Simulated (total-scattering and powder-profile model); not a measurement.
# Peak widths in the powder pattern of CaSi₃: size and strain

CaSi₃ (space group I4/mmm, No. 139), a = 7.260 Å and c = 11.342 Å (computed by DFT). The lines were simulated for Cu Kα₁ and Kα₂ radiation with everything equal but the crystallites: large ones, ones of 100 nm and 12 nm, and ones with a microstrain of 0.1 %. The left panel shows the shape that the simulation gives one line, without its neighbours; the right one shows the widths of all lines. All widths are those of the Kα₁ line alone; the Kα₂ line beside it widens the peak that is measured.

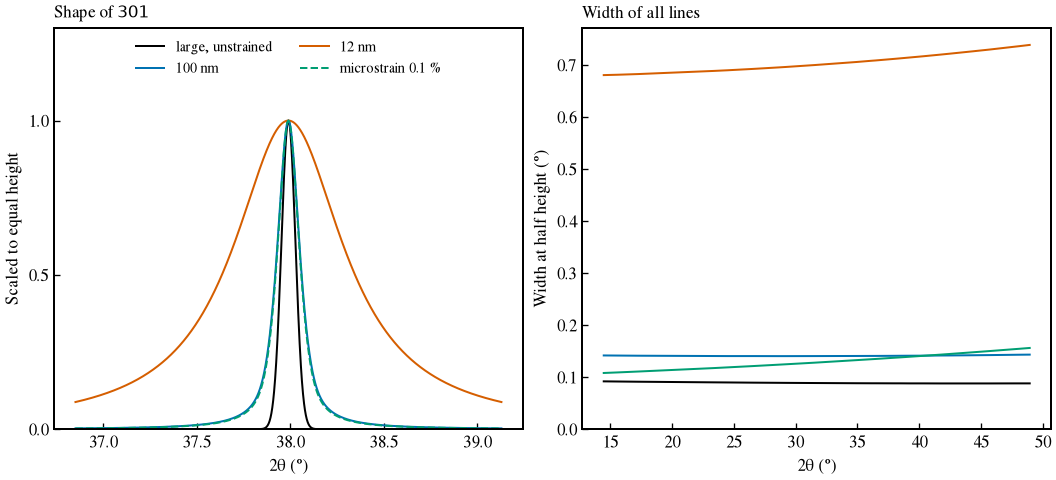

(301) at 38.0° is 0.088° wide for large, unstrained crystallites, which is the instrument's share, and 0.712° for crystallites of 12 nm. Scherrer's formula D = 0.9λ/(β cos θ), with the difference of 0.624° as β, gives 13.5 nm against the 12 nm put in; the two widths don't simply add, since the instrument's part is Gaussian and that of the size Lorentzian. Microstrain, a spread of the lattice constants, broadens lines by 4ε tan θ and so acts most at high angles (0.108° to 0.156° wide over this range at 0.1 %), while the size broadens them by 1/cos θ, nearly evenly at low angles. That difference tells the two apart. Whether CaSi₃ takes this structure at room conditions isn't tested here.
